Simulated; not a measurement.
# Structure of GaPt₃

GaPt₃ (space group I4/mcm, No. 140); a = 5.497 Å and c = 7.928 Å. This is the relaxed structure, by r²SCAN.

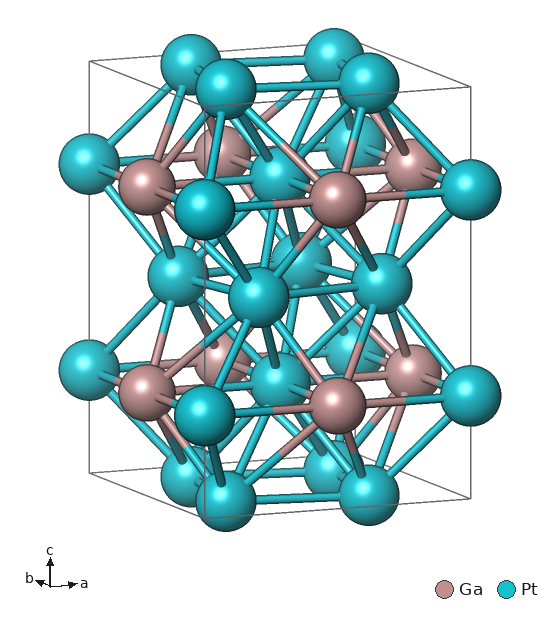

Thin lines mark the conventional cell.

Each Ga has twelve Pt neighbours, eight at 2.55–2.75 Å and four at 3.02 Å, at the corners of a distorted cuboctahedron. Of the 12 Pt atoms in the cell, 8 have eight Pt and two Ga neighbours, two at 2.55 Å and eight at 2.79–2.80 Å. The other 4 have eight Pt and four Ga neighbours, 2.75–2.80 Å away, at the corners of a distorted cuboctahedron.

The conventional cell holds 4 formula units in 239.6 Å³, which makes a density of 18.16 g/cm³. The run says nothing on whether this crystal structure is the stable one.

The run (cell relaxation, r2SCAN, GaPt3, 8 atoms, k-mesh 9×9×9, cutoff 500 eV) took 2.1 min on 4 threads of Arm Neoverse V1, shared host.
